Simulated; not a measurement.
# GaP (F-43m): phonons and vibrational spectra

How does GaP (F-43m) vibrate, and is this structure a minimum?

Calculated with an electronic-structure code; DFT PBE, scalar-relativistic, plane waves, PAW; PAW set soft_1.

**1. The starting structure**

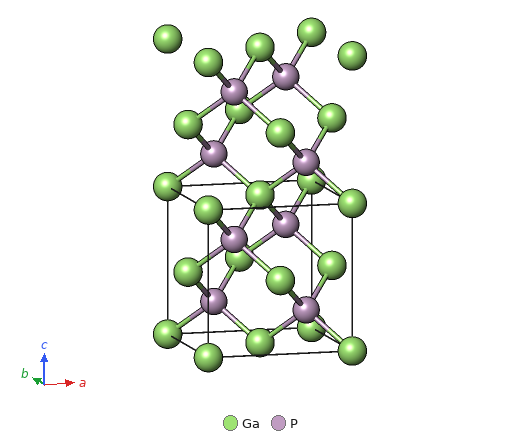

The cell as given, slightly off an axis (gallium green, phosphorus pink). 1×1×2 cells are drawn. This picture shows the conventional cell, with its axes. Bonds to atoms that aren't drawn are left out. Some periodic images of atoms are drawn too.

**2. Relaxation**

The cell and atoms are relaxed, since residual forces and stress would shift the frequencies.

Input file input.yaml:

```yaml
crystal:
  lattice:
    - [0.0, 2.72525, 2.72525]
    - [2.72525, 0.0, 2.72525]
    - [2.72525, 2.72525, 0.0]
  atoms:
    - { symbol: Ga, position: [0.0, 0.0, 0.0] }
    - { symbol: P, position: [0.25, 0.25, 0.25] }
kpoints:
  mp_grid: { grid: [8, 8, 8] }
hamiltonian:
  xc: pbe
  pseudopotentials: { kind: paw, paw: { folder: soft_1 } }
scf:
  occupations: { method: gaussian, width: 0.02 }
output:
  forces: true
  stress: true
  eigenvalues: true
  write_density: true
  write_potential: true
  elf: true
  volumetric_format: npy
relax:
  adjacent_minimum: "off"
  f_tol: 0.005
  max_steps: 80
  cell: { stress_tol: 0.05 }
```

Launch:

```sh
$ dft run input.yaml --threads 4 --pin off --max-ram 10240MiB --backend cpu --events-out ev --progress --plain --runs-dir out
```

Numbers of over 12 decimals in the logs are rounded to 6 here.

The log of the run:

```text
Engine: dft, x86_64-unknown-linux-gnu
Pseudopotentials: kind: paw
Pseudopotential: Ga, paw, valence charge 13, recommended cutoff 420 eV (normal), soft_1/Ga.paw
Pseudopotential: P, paw, valence charge 5, recommended cutoff 420 eV (normal), soft_1/P.paw
Functional definition: PBE
  parameter kappa = 0.804
  parameter beta = 0.066725
  exchange = pbe_x(kappa = kappa, mu = beta*pi^2/3)
  correlation = pbe_c(beta = beta)
Crystal: 2 atoms, lattice volume = 40.481 Å³
Basis set: ecut = 420 eV, 749 PW (Γ), exchange–correlation on 54×54×54 points (8 copies of the dense FFT grid, shifted against one another)
Bands: 13, of which v1, the nominal top of the filled ones, is band 9 counted from 1 (8 counted from 0)
Symmetry: 24 space group operations
Space group: F-43m (ITA 216), of the structure as read, at distance tolerance 3.4e-5 Å
k-points: 29 of 512 (time reversal used)
Non-local potential: Ga, projectors of the file, l = 0: 2, l = 1: 2, l = 2: 3, l = 3: 1
Non-local potential: P, projectors of the file, l = 0: 2, l = 1: 2, l = 2: 1
PAW form: soft (Blöchl's): semilocal exchange-correlation on the pseudo side does not see the compensation charge
PAW one-centre angular grid: Ga, 590 points (default); XC on 64 Gauss nodes
PAW one-centre angular grid: P, 110 points (default); XC on 64 Gauss nodes
Initial density: superposition of atomic densities (chi_scale 0.1, normalization cell, long waves kept (reshape's long-wave potential 0.00 eV rms))
Initial wavefunctions: pseudopotential atomic-orbital guess
Functional: x = pbe(κ = 0.804, μ = 0.219515), c = pbe(β = 0.066725)
SCF iter   1: F=—  HF=-4539.700784 eV  |F-HF|=—  |Δ(HF+E_count)|=         —  Δρ=4.64e-2  dr2=7.02e-1  ethr=3.10e-3  ⟨swp⟩=6.4  Hψ=2612  notcnv=0
preconditioner: auto → none  [insulator: Δε(μ)=1.933 eV  Ē_g=15.339 eV  σ=0.020 eV  W_gap=1.00  n_scr=14 (ndim 8)  ℏωp=24.8 eV  f_vac=0.000  D(μ)=0.00/eV (n_scr^D=0)  ε∞_Penn≈3.6]
SCF iter   2: F=—  HF=-4539.559744 eV  |F-HF|=—  |Δ(HF+E_count)|=   1.41e-1  Δρ=2.17e-2  dr2=1.02e-1  ethr=3.10e-3  ⟨swp⟩=2.2  Hψ=763  notcnv=0
SCF iter   3: F=—  HF=-4539.556437 eV  |F-HF|=—  |Δ(HF+E_count)|=   3.31e-3  Δρ=5.66e-3  dr2=1.24e-2  ethr=5.69e-4  ⟨swp⟩=3.0  Hψ=755  notcnv=0
SCF iter   4: F=—  HF=-4539.553279 eV  |F-HF|=—  |Δ(HF+E_count)|=   3.16e-3  Δρ=2.21e-3  dr2=8.03e-4  ethr=6.87e-5  ⟨swp⟩=2.8  Hψ=784  notcnv=0
SCF iter   5: F=—  HF=-4539.552871 eV  |F-HF|=—  |Δ(HF+E_count)|=   4.07e-4  Δρ=4.58e-4  dr2=3.43e-5  ethr=4.46e-6  ⟨swp⟩=2.0  Hψ=748  notcnv=0
SCF iter   6: F=—  HF=-4539.552887 eV  |F-HF|=—  |Δ(HF+E_count)|=   1.54e-5  Δρ=4.05e-5  dr2=2.98e-7  ethr=1.91e-7  ⟨swp⟩=2.7  Hψ=604  notcnv=0
SCF iter   7: F=-4539.552887 eV  HF=-4539.552887 eV  |F-HF|=1.68e-8  |Δ(HF+E_count)|=   8.64e-8  Δρ=5.36e-6  dr2=8.93e-9  ethr=5.56e-10  ⟨swp⟩=11.0  Hψ=3007  notcnv=0
SCF 1 converged in 7 iterations: F = -4539.552887 eV  dr2 = 8.93e-9
  greatest PAW one-centre occupation: 0.994 electrons in one spin orbital (limit 2), on the Ga atom at site 0 (counted from 0), in its partial waves of l = 2
relax step   1: F+E_penalty+E_count = -4539.55288699 eV  Δ(F+E_penalty+E_count) = +0.000e0 eV  max|allowed force component| = 1.191e-16 eV/Å  Δτ_max = 0.0000 Å  P = +2.528 GPa  Ω = 40.481 Å³  (7 SCF iters, dr2 threshold 1.00e-7 eV, accepted)
Crystal: 2 atoms, lattice volume = 41.340 Å³
Basis set: ecut = 420 eV, 869 PW (Γ), exchange–correlation on 54×54×54 points (8 copies of the dense FFT grid, shifted against one another)
Initial density: handed on by an earlier stage of this run
Initial wavefunctions: those handed on with the density
iter 1 solved again at ethr=3.11e-6 eV; its pass at ethr=3.10e-3 eV (dr2=5.59e-4 eV) is discarded
SCF iter   1: F=—  HF=-4539.561559 eV  |F-HF|=—  |Δ(HF+E_count)|=         —  Δρ=1.05e-3  dr2=6.25e-4  ethr=3.11e-6  ⟨swp⟩=2.0  Hψ=2832  notcnv=0
preconditioner: auto → none  [insulator: Δε(μ)=1.604 eV  Ē_g=15.413 eV  σ=0.020 eV  W_gap=1.00  n_scr=14 (ndim 8)  ℏωp=24.5 eV  f_vac=0.013  D(μ)=0.00/eV (n_scr^D=0)  ε∞_Penn≈3.5]
SCF iter   2: F=—  HF=-4539.561457 eV  |F-HF|=—  |Δ(HF+E_count)|=   1.01e-4  Δρ=4.11e-4  dr2=7.23e-5  ethr=3.11e-6  ⟨swp⟩=2.0  Hψ=476  notcnv=0
SCF iter   3: F=—  HF=-4539.561467 eV  |F-HF|=—  |Δ(HF+E_count)|=   9.50e-6  Δρ=1.28e-4  dr2=6.96e-6  ethr=4.02e-7  ⟨swp⟩=2.6  Hψ=568  notcnv=0
SCF iter   4: F=—  HF=-4539.561469 eV  |F-HF|=—  |Δ(HF+E_count)|=   2.41e-6  Δρ=4.34e-5  dr2=5.23e-7  ethr=3.87e-8  ⟨swp⟩=2.0  Hψ=638  notcnv=0
SCF iter   5: F=-4539.561469 eV  HF=-4539.561469 eV  |F-HF|=8.35e-8  |Δ(HF+E_count)|=   6.78e-8  Δρ=1.50e-5  dr2=6.29e-8  ethr=1.11e-9  ⟨swp⟩=11.5  Hψ=3250  notcnv=0
SCF 2 converged in 5 iterations: F = -4539.561469 eV  dr2 = 6.29e-8
  Residual-converged pass: ⟨swp⟩=1.0  Hψ=494  notcnv=0  max |occ|·‖R‖ = 7.0e-9 eV (tolerance 1.0e-8 eV)  dr2=6.29e-8  dr2_onsite=8.08e-9  max |Δocc| = 0.0e0
relax step   2: F+E_penalty+E_count = -4539.56146938 eV  Δ(F+E_penalty+E_count) = -8.582e-3 eV  max|allowed force component| = 3.585e-17 eV/Å  Δτ_max = 0.0000 Å  P = +0.760 GPa  Ω = 41.340 Å³  energy of the carried Pulay correction = -1.458e-4 eV  (5 SCF iters, dr2 threshold 2.00e-7 eV, accepted)
Crystal: 2 atoms, lattice volume = 41.721 Å³
iter 1 solved again at ethr=5.87e-7 eV; its pass at ethr=3.10e-3 eV (dr2=1.06e-4 eV) is discarded
SCF iter   1: F=—  HF=-4539.562367 eV  |F-HF|=—  |Δ(HF+E_count)|=         —  Δρ=4.53e-4  dr2=1.17e-4  ethr=5.87e-7  ⟨swp⟩=2.7  Hψ=2758  notcnv=0
preconditioner: auto → none  [insulator: Δε(μ)=1.581 eV  Ē_g=15.376 eV  σ=0.020 eV  W_gap=1.00  n_scr=14 (ndim 8)  ℏωp=24.4 eV  f_vac=0.011  D(μ)=0.00/eV (n_scr^D=0)  ε∞_Penn≈3.5]
SCF iter   2: F=—  HF=-4539.562345 eV  |F-HF|=—  |Δ(HF+E_count)|=   2.20e-5  Δρ=1.80e-4  dr2=1.39e-5  ethr=5.87e-7  ⟨swp⟩=2.0  Hψ=476  notcnv=0
SCF iter   3: F=—  HF=-4539.562348 eV  |F-HF|=—  |Δ(HF+E_count)|=   3.20e-6  Δρ=5.51e-5  dr2=1.33e-6  ethr=7.73e-8  ⟨swp⟩=2.4  Hψ=532  notcnv=0
SCF iter   4: F=-4539.562348 eV  HF=-4539.562349 eV  |F-HF|=9.69e-8  |Δ(HF+E_count)|=   6.20e-7  Δρ=1.75e-5  dr2=8.69e-8  ethr=1.11e-9  ⟨swp⟩=12.1  Hψ=3321  notcnv=0
SCF 3 converged in 4 iterations: F = -4539.562348 eV  dr2 = 8.69e-8
  Residual-converged pass: ⟨swp⟩=1.0  Hψ=494  notcnv=0  max |occ|·‖R‖ = 7.1e-9 eV (tolerance 1.0e-8 eV)  dr2=8.69e-8  dr2_onsite=1.39e-7  max |Δocc| = 0.0e0
relax step   3: F+E_penalty+E_count = -4539.56234841 eV  Δ(F+E_penalty+E_count) = -8.790e-4 eV  max|allowed force component| = 1.793e-17 eV/Å  Δτ_max = 0.0000 Å  P = +0.039 GPa  Ω = 41.721 Å³  energy of the carried Pulay correction = -2.094e-4 eV  (4 SCF iters, dr2 threshold 2.00e-7 eV, accepted)
Initial wavefunctions: pseudopotential atomic-orbital guess (no wavefunctions were taken with the density)
iter 1 solved again at ethr=1.19e-6 eV; its pass at ethr=3.10e-3 eV (dr2=2.15e-4 eV) is discarded
SCF iter   1: F=—  HF=-4539.561804 eV  |F-HF|=—  |Δ(HF+E_count)|=         —  Δρ=2.83e-4  dr2=8.00e-7  ethr=1.19e-6  ⟨swp⟩=2.9  Hψ=3594  notcnv=0
eigensolver tolerance schedule: the retry pair's looser diagonalisation over-reported the residual by 267.25 of it (diagonalisation noise at 0.11 of the residual, at the tolerance the schedule requests for it); recorded, not acted on — ethr = c·dr2/N_el stays at c = 1.0e-1
preconditioner: auto → none  [insulator: Δε(μ)=1.582 eV  Ē_g=15.378 eV  σ=0.020 eV  W_gap=1.00  n_scr=14 (ndim 8)  ℏωp=24.4 eV  f_vac=0.011  D(μ)=0.00/eV (n_scr^D=0)  ε∞_Penn≈3.5]
SCF iter   2: F=—  HF=-4539.562372 eV  |F-HF|=—  |Δ(HF+E_count)|=   5.68e-4  Δρ=1.46e-4  dr2=4.57e-7  ethr=4.44e-9  ⟨swp⟩=2.4  Hψ=654  notcnv=0
SCF iter   3: F=—  HF=-4539.562530 eV  |F-HF|=—  |Δ(HF+E_count)|=   1.58e-4  Δρ=5.30e-5  dr2=5.48e-8  ethr=2.54e-9  ⟨swp⟩=2.1  Hψ=617  notcnv=0
SCF iter   4: F=—  HF=-4539.562554 eV  |F-HF|=—  |Δ(HF+E_count)|=   2.46e-5  Δρ=3.33e-6  dr2=1.18e-9  ethr=3.05e-10  ⟨swp⟩=2.0  Hψ=638  notcnv=0
SCF iter   5: F=—  HF=-4539.562554 eV  |F-HF|=—  |Δ(HF+E_count)|=   7.23e-8  Δρ=4.33e-7  dr2=6.19e-11  ethr=6.54e-12  ⟨swp⟩=2.0  Hψ=637  notcnv=0
SCF iter   6: F=-4539.562554 eV  HF=-4539.562554 eV  |F-HF|=1.02e-10  |Δ(HF+E_count)|=  1.49e-10  Δρ=1.62e-7  dr2=8.36e-12  ethr=1.00e-12  ⟨swp⟩=7.2  Hψ=1859  notcnv=0
SCF 4 converged in 6 iterations: F = -4539.562554 eV  dr2 = 8.36e-12
relax step   4: F+E_penalty+E_count = -4539.56255431 eV  Δ(F+E_penalty+E_count) = -2.059e-4 eV  max|allowed force component| = 3.527e-17 eV/Å  Δτ_max = 0.0000 Å  P = +0.039 GPa  Ω = 41.721 Å³  stress off target by 3.93e-2 GPa  SCF on the basis re-selected at this cell (its energy is not comparable with the rows above)  (6 SCF iters)
basis re-selected at this cell: Δ(F+E_penalty+E_count) = -2.059e-4 eV, ΔP = +0.000 GPa vs the last step (what re-selecting the basis moved, of the pressure what is left beyond the Pulay correction that the steps carried, after the strain that the cell walked since its last selection, with what the two solves' SCF thresholds leave and, on support functions, any second-order correction that the steps lacked; it is no m [...]
SCF converged after 6 iterations
Free energy (F): -4539.562554 eV
Harris-Foulkes:  -4539.562554 eV  (|F-HF|=1.02e-10)
Internal energy: -4539.562554 eV  (E = F + TS)
E sigma→0 (E₀):  -4539.562554 eV
Fermi energy:    7.489109 eV
--- Per-component energies (eV) ---
  E_band       = -63.934521
  E_kinetic    = 179.906203
  E_local      = -1695.860172  (includes V_loc(G=0)·N_el)
  E_nonlocal   = -60.228230
  E_hartree    = 1022.272567
  E_xc         = -135.916168
  E_vxc        = -116.597840  (∫ρ·V_xc dr)
  E_paw        = -2550.224698  (= ΣΔE_a)
  E_vpaw       = -415.699399  (= ΣTr[D̂ρ^β])
  E_aug_tail   = -0.000248  (compensation charges beyond the density's cutoff)
  E_ewald      = -1299.511810
  E_smearing   = -0.000000  (= −TS)
  E_closure    = 0.000000  (closes the sum)
  Σ components = -4539.562554   (vs F -4539.562554, Δ=0.00e0)
--- Forces (eV/Å), atoms counted from 1 ---
  atom   1  Ga     0.00000000     0.00000000     0.00000000
  atom   2  P     -0.00000000     0.00000000     0.00000000
  max |Σ_I F_I| component: 1.04e-16 eV/Å
--- Stress (GPa, compression-positive) ---
        0.039302       0.000000      -0.000000
        0.000000       0.039302       0.000000
        0.000000       0.000000       0.039302
  P = ⅓ Tr σ = 0.0393 GPa (0.393 kbar)
--- Band table (eV; the first three rows and the last of 29) ---
  k-point 0: bands = [... 5 lower, -5.5706, 6.6981, 6.6981, 6.6981, 8.2799, 10.5906, 10.5906, 10.5906]
  k-point 1: bands = [... 5 lower, -5.3760, 5.0737, 6.4793, 6.4793, 8.9831, 10.9267, 10.9267, 11.1017]
  k-point 2: bands = [... 5 lower, -4.8252, 2.8889, 6.0637, 6.0637, 8.7509, 11.4228, 11.4228, 12.8929]
  k-point 28: bands = [... 5 lower, -2.6606, 0.2806, 3.2642, 3.4218, 11.3924, 11.4301, 12.7121, 12.8497]
--- Relaxed structure (3 steps of the walk, 3 accepted, 1 SCFs on fresh bases) ---
  F+E_penalty+E_count = -4539.56255431 eV   max|allowed force component| = 3.527e-17 eV/Å   (the final SCF, on the basis selected at the relaxed cell)
  cell:  # Å, volume = 41.7206 Å³
    - [0, 2.752792, 2.752792]
    - [2.752792, 0, 2.752792]
    - [2.752792, 2.752792, 0]
  atoms:
    - { symbol: Ga, position: [0, 0, 0] }
    - { symbol: P, position: [0.25, 0.25, 0.25] }
```

Run time: 2.6 s. Hardware: 4 threads of Intel Xeon Platinum 8488C (Sapphire Rapids), shared host; peak memory 0.39 GiB.

Step by step:

| step | energy less that of the first step (eV) | largest force component (eV/Å) | pressure (GPa) | volume (Å³) |
| --- | --- | --- | --- | --- |
| 1 | 0.0000 | 0.0000 | 2.53 | 40.48 |
| 2 | -0.0086 | 0.0000 | 0.76 | 41.34 |
| 3 | -0.0095 | 0.0000 | 0.04 | 41.72 |
| 4* | -0.0097 | 0.0000 | 0.04 | 41.72 |

Relaxation steps marked * repeat the geometry before them on a plane-wave basis chosen anew for their cell, so energy and pressure can jump there.

The run keeps the 24 symmetry operations that it works with, so distortions that break them were not tested.

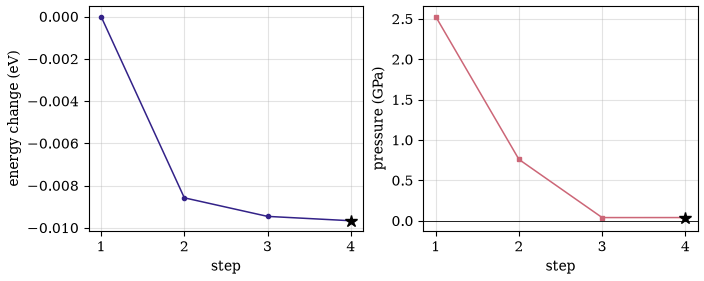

Energy and pressure along the relaxation. Stars mark steps on a basis chosen anew.

| conventional cell, symmetrised | before | after | change |
| --- | --- | --- | --- |
| a (Å) | 5.451 | 5.506 | +1.0 % |
| b (Å) | 5.451 | 5.506 | +1.0 % |
| c (Å) | 5.451 | 5.506 | +1.0 % |
| volume (Å³/atom) | 20.24 | 20.86 | +3.1 % |

Final coordinates:

```cif
data_structure
_symmetry_space_group_name_H-M 'P 1'
_symmetry_Int_Tables_number 1
_cell_length_a 3.8930
_cell_length_b 3.8930
_cell_length_c 3.8930
_cell_angle_alpha 60.000
_cell_angle_beta 60.000
_cell_angle_gamma 60.000
_cell_volume 41.72
loop_
_atom_site_label
_atom_site_type_symbol
_atom_site_fract_x
_atom_site_fract_y
_atom_site_fract_z
_atom_site_occupancy
Ga1 Ga 0.00000 0.00000 0.00000 1
P2 P 0.25000 0.25000 0.25000 1
```

Numbers from this step:

| Property | Result |
| --- | --- |
| pressure | 0.03930 GPa |
| gap on the k-mesh | 1.582 eV |
| volume per atom | 20.86 Å³ |
| direct gap on mesh | 1.582 eV |

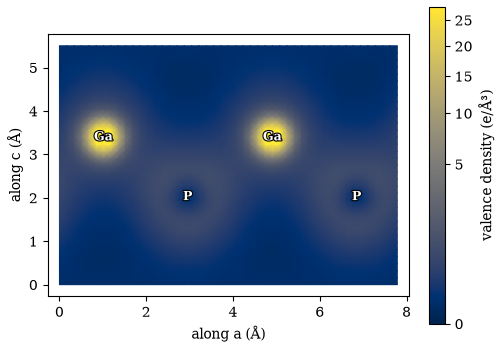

Valence density in the ac plane of a cell with a along [110], b along [-110] and c along [001] of the cube at fractional y = 0.000, with atoms of Ga and P within 0.2 Å of it. It is the smooth field of the valence electrons, not physical close to the nuclei. The map starts off the cell's origin, so that atoms lie inside it. The colour scale is stretched toward low values.

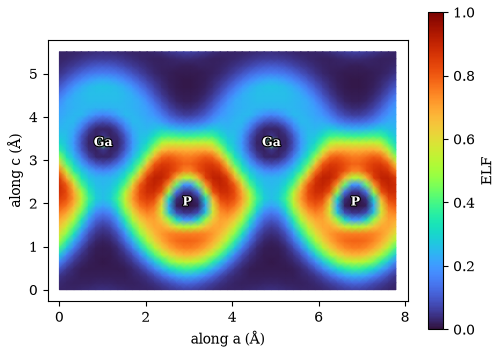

ELF in the ac plane of a cell with a along [110], b along [-110] and c along [001] of the cube at fractional y = 0.000, with atoms of Ga and P within 0.2 Å of it. It is the smooth field of the valence electrons, not physical close to the nuclei. The map starts off the cell's origin, so that atoms lie inside it.

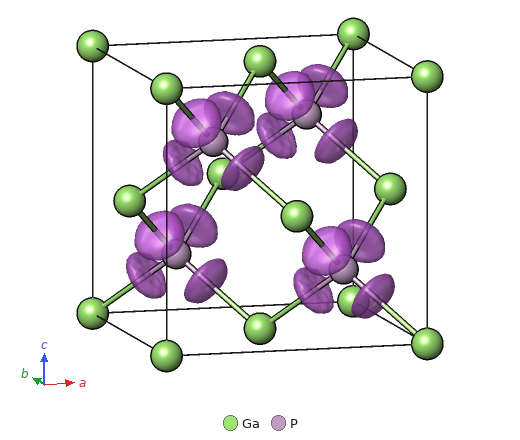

Surface of ELF = 0.83. Bonds to atoms that aren't drawn are left out.

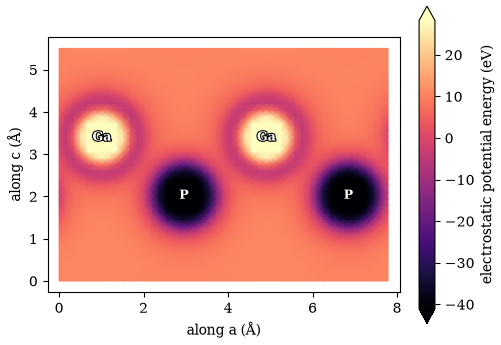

Electrostatic potential energy in the ac plane of a cell with a along [110], b along [-110] and c along [001] of the cube at fractional y = 0.000, with atoms of Ga and P within 0.2 Å of it. With pseudopotentials it is smooth inside the atoms' cores, unlike the true potential. The map starts off the cell's origin, so that atoms lie inside it.

In this step the volume went from 20.24 to 20.86 Å³/atom.

**3. Relaxing to small forces for the phonons, k-mesh 8×8×8**

Phonons need a cell at rest on their own settings, so the relaxation is repeated with tight tolerances on forces and stress, using the mesh and the filling of the phonon run that follows.

input.yaml, the sections that differ from step 2:

```yaml
crystal:
  lattice:
    - [0.0, 2.7527919381, 2.7527919381]
    - [2.7527919381, 0.0, 2.7527919381]
    - [2.7527919381, 2.7527919381, 0.0]
  atoms:
    - { symbol: Ga, position: [0.0, 0.0, 0.0] }
    - { symbol: P, position: [0.25, 0.25, 0.25] }
scf:
  occupations: { method: fixed }
output:
  forces: true
  stress: true
  eigenvalues: true
relax:
  adjacent_minimum: "off"
  f_tol: 0.001
  max_steps: 60
  cell: { stress_tol: 0.01 }
# kpoints, hamiltonian: as in step 2
```

The log of the run:

```text
[...]
Crystal: 2 atoms, lattice volume = 41.721 Å³
Basis set: ecut = 420 eV, 869 PW (Γ), exchange–correlation on 54×54×54 points (8 copies of the dense FFT grid, shifted against one another)
Bands: 13, of which v1, the nominal top of the filled ones, is band 9 counted from 1 (8 counted from 0)
Symmetry: 24 space group operations
[...]
k-points: 29 of 512 (time reversal used)
[...]
k-point 28: bands = [... 5 lower, -2.6656, 0.2765, 3.2603, 3.4179, 11.3860, 11.4216, 12.7043, 12.8435]
--- Relaxed structure (3 steps of the walk, 3 accepted, 1 SCFs on fresh bases) ---
[...]
cell:  # Å, volume = 41.7418 Å³
    - [0, 2.753260, 2.753260]
    - [2.753260, 0, 2.753260]
    - [2.753260, 2.753260, 0]
  atoms:
    - { symbol: Ga, position: [0, 0, 0] }
    - { symbol: P, position: [0.25, 0.25, 0.25] }
[key lines of the parts left out:]
SCF converged after 7 iterations
Free energy (F): -4539.562553 eV
Fermi energy:    6.691832 eV
P = ⅓ Tr σ = 0.0002 GPa (0.002 kbar)
```

The job ended after 2.2 s (4 threads; peak memory 0.38 GiB).

Little changed from the start: no atom moved by 0.005 Å and no cell edge by 0.1 %.

Numbers from this step:

| Item | Value |
| --- | --- |
| pressure | 1.80e-4 GPa |
| gap on the k-mesh | 1.578 eV |
| volume per atom | 20.87 Å³ |
| direct gap on mesh | 1.578 eV |

The forces vanish by symmetry and the pressure is 0.000 GPa, within the tolerances set. The cell now holds 20.87 Å³/atom.

**4. A first phonon run**

The phonons are first tried on the mesh that the gap suggested.

input.yaml, the sections that differ from step 3:

```yaml
crystal:
  lattice:
    - [0.0, 2.7532599317, 2.7532599317]
    - [2.7532599317, 0.0, 2.7532599317]
    - [2.7532599317, 2.7532599317, 0.0]
  atoms:
    - { symbol: Ga, position: [0.0, 0.0, 0.0] }
    - { symbol: P, position: [0.25, 0.25, 0.25] }
output:
  eigenvalues: true
phonons:
  method: dfpt
  dielectric: true
  rigid_motions: translations
# kpoints, hamiltonian, scf: as in step 3
# relax: removed
```

The log of the run:

```text
[...]
Crystal: 2 atoms, lattice volume = 41.742 Å³
Basis set: ecut = 420 eV, 869 PW (Γ), exchange–correlation on 54×54×54 points (8 copies of the dense FFT grid, shifted against one another)
Bands: 13, of which v1, the nominal top of the filled ones, is band 9 counted from 1 (8 counted from 0)
Symmetry: 24 space group operations
k-points: 95 of 512 (irreducible under 4 space group operations, time reversal used)
[...]
optical modes at Γ + LO–TO along q̂ = [1.0000, 0.0000, 0.0000]:
      ω (cm⁻¹)  modes    IR ((D/Å)²/amu)
[...]
optical modes at Γ + LO–TO along q̂ = [0.0000, 1.0000, 0.0000]:
      ω (cm⁻¹)  modes    IR ((D/Å)²/amu)
        344.71      2            10.3768
        379.19      1             5.1884
  optical modes at Γ + LO–TO along q̂ = [0.0000, 0.0000, 1.0000]:
      ω (cm⁻¹)  modes    IR ((D/Å)²/amu)
        344.71      2            10.3768
        379.19      1             5.1884
[key lines of the parts left out:]
SCF converged after 8 iterations
Free energy (F): -4539.562553 eV
Fermi energy:    6.691831 eV
```

It took 9.7 s on 4 threads; peak memory 0.59 GiB; 34 s of CPU time.

Numbers from this step:

```
sum-rule residual before enforcement                    : 1.40e-4 eV/Å²
miss of the charge sum rule                             : 5.29e-4 e
estimated error of the dielectric tensor                : 0.02904
estimated error of the Born charges                     : 0.01390 e
point group                                             : -43m
highest optical mode at the zone centre (no LO-TO term) : 344.7 cm⁻¹
lowest optical zone-centre mode                         : 344.7 cm⁻¹
mean high-frequency dielectric constant                 : 10.62
largest Born charge (third of the trace)                : 2.196 e
mean static dielectric constant                         : 12.85
top of the zone-centre spectrum with the field          : 379.2 cm⁻¹
```

The highest optical mode at Γ without the field comes at 344.7 cm⁻¹, but the log warns of the mesh: “the force constants stand on the 8×8×8 k-mesh, whose period is 10.52 times the interband length at k = (0.0000, 0.0000, 0.0000), direct gap 1.578 eV, under 14: take them and everything formed from them as unconverged”.

(Continued in part 2 of 3.)

[Logs are printed without paths, hosts, clocks, repeated set-up lines and the standing remarks that a program may print on its own settings, such as how far it seeks lower states.]

[Hosts, paths, dates, database ids (printed as entryN), source tags and the programs' standing remarks are cut or masked in the printed files.]
